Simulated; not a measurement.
# AlBeH₂ (doublet): trial inputs and their diagnosis at twist about Al1–Be2 = 73.5°

2 inputs are run for AlBeH₂ (doublet) as typed; the log has to tell whether the result can be used and what must change.

The runs use an electronic-structure code, Gaussian basis; the settings change from run to run.

12 further runs of the same task are left out: 10 that didn't finish, 2 set aside as unsound or not needed. Runs told in other sessions of the task aren't counted.

### 1 The geometry

The geometry derives from a PBE0/def2-TZVP stationary point (not a proven minimum). One half is turned about the bond named; the halves are rigid.

4 atoms, charge 0, spin multiplicity 2.

Atoms are counted from 1 here; the program's logs count them from 0.

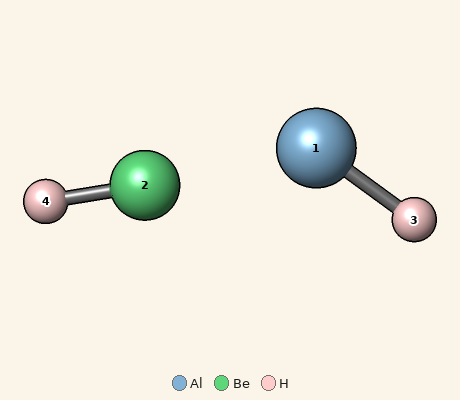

The structure; aluminium light blue, beryllium green, hydrogen pink; atoms are numbered from 1 in the order of the file.

### 2 Try 1

File in.yaml:

```yaml
crystal:
  periodic: [false, false, false]
  atoms:
    - {symbol: Al, position_ang: [0.006191, -0.091838, 0.612027]}
    - {symbol: Be, position_ang: [0.006191, 0.140916, -1.695189]}
    - {symbol: H, position_ang: [0.006191, 0.993589, 1.791621]}
    - {symbol: H, position_ang: [-0.227265, 0.204857, -3.017977]}
basis:
  gaussian: {orbitals: cc-pVDZ}
magnetization: {spin_polarized: false, initial_magnetization: 1}
correlation: {method: fic_mrcisd_q, electrons: outside_noble_gas}
scf: {lower_state_search: off}
output: {forces: true}
```

Run with:

```sh
dft run in.yaml --threads 1 --pin off --events-out ev --progress --plain --max-ram 2393MiB
```

Log:

```text
Error: this correlation method needs an active space: name one as the reference
```

It took 0.03 s on 1 thread of INTEL XEON PLATINUM 8581C at 2.30GHz, shared host.

What is wrong: The run was refused. This method needs an active space and has none. Fix: add an active_space block.

### 3 Try 2

File in.yaml:

```yaml
crystal:
  periodic: [false, false, false]
  atoms:
    - {symbol: Al, position_ang: [0.006191, -0.091838, 0.612027]}
    - {symbol: Be, position_ang: [0.006191, 0.140916, -1.695189]}
    - {symbol: H, position_ang: [0.006191, 0.993589, 1.791621]}
    - {symbol: H, position_ang: [-0.227265, 0.204857, -3.017977]}
basis:
  gaussian: {orbitals: def2-TZVPP}
magnetization: {spin_polarized: false, initial_magnetization: 1}
correlation: {method: ccsdtq, electrons: all}
accuracy: high
```

Same command.

Log:

```text
Functional definition: HF
  name "HF"
  cite "Fock, Z. Phys. 61, 126 (1930) doi:10.1007/BF01340294"
  parent pbe
  exchange = exact_x
  correlation = 0
1355 factors; integrals over basis functions are off by at most 1.2e-8 eV
mean field evaluation 1: about -7010.0266 eV, gradient 1.0e1 eV
mean field evaluation 2: about -7010.0291 eV, gradient 1.0e1 eV
mean field evaluation 4: about -7011.1057 eV, gradient 9.3e-1 eV
mean field evaluation 8: about -7011.1306 eV, gradient 2.1e-1 eV
mean field evaluation 16: about -7011.1329 eV, gradient 2.6e-8 eV
mean field evaluation 32: about -7010.3356 eV, gradient 9.5e-1 eV
mean field evaluation 64: about -7008.5631 eV, gradient 3.6e0 eV
mean field evaluation 96: about -7008.3057 eV, gradient 1.5e0 eV
mean field -7011.13289922 eV, -257.6543817296 hartree, gradient 3.2e-8 eV, S^2 0.750000; 5 other end points of the search recorded, 0 dependent functions left out
mean field evaluation 128: about -7011.2242 eV, gradient 8.6e-2 eV
determinant -7011.13289922 eV, -257.6543817296 hartree, with singles and doubles -7019.85590909 eV, -257.9749464299 hartree
determinant -7010.34376446 eV, -257.6253815623 hartree, with singles and doubles -7019.23189388 eV, -257.9520142939 hartree
reference -7011.13289922 eV, -257.6543817296 hartree; 10, 9 occupied and 79, 80 virtual orbitals, 1355 factors
second order -7.68115768 eV of doubles, -0.03376684 eV of singles
Error: with its amplitudes the run needs 1297.72 GiB of memory by its plan, which may be too low or too high, and 2.33 GiB are given
refused for memory
```

Run time: 6 s. Hardware: 1 thread of INTEL XEON PLATINUM 8581C at 2.30GHz, shared host; peak memory 0.3 GiB.

**Diagnosis.** The run was refused for memory. The method is too large for the memory allowed. Fix: freeze cores, shrink the basis or take a lower level.

### 4 How the runs ended

```csv
try,level,ended,cause,time
1,'fic_mrcisd_q'/cc-pVDZ,refused,this method needs an active space and has none,0.03 s
2,CCSDTQ on ROHF/def2-TZVPP,out of memory,the method is too large for the memory allowed,6 s
```

1 refused, 1 out of memory.

Hardware used for the timed runs behind this: one thread of Intel Xeon Platinum 8581C. The machines were shared, and the program was a development build.
